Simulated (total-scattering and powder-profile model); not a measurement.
# Lines and peaks in the powder pattern of BaMnO₃

BaMnO₃ in the hexagonal space group P6₃mc; a = 5.721 Å and c = 4.882 Å (computed by DFT). The scan is simulated, not measured: kinematic lines for neutrons of 1.909 Å (nuclear scattering alone), an instrument's peak width, crystallites of 40 nm, a background and counting noise; each point is the mean of three steps.

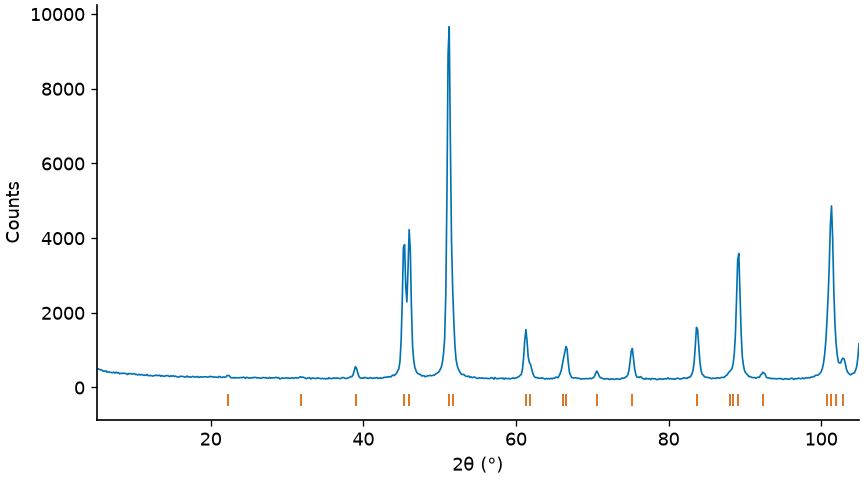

The ticks mark the lines that reach 0.4 % of the strongest. Of the 14 that reach 3 % of the strongest, 11 form maxima of their own and three merge with neighbours. The highest peak, at 51.19°, is (201) with d = 2.209 Å. Between the peaks the scan holds about 230 counts, which scatter by about 9 by chance, so lines under some 0.3 % of the highest peak are lost in noise.
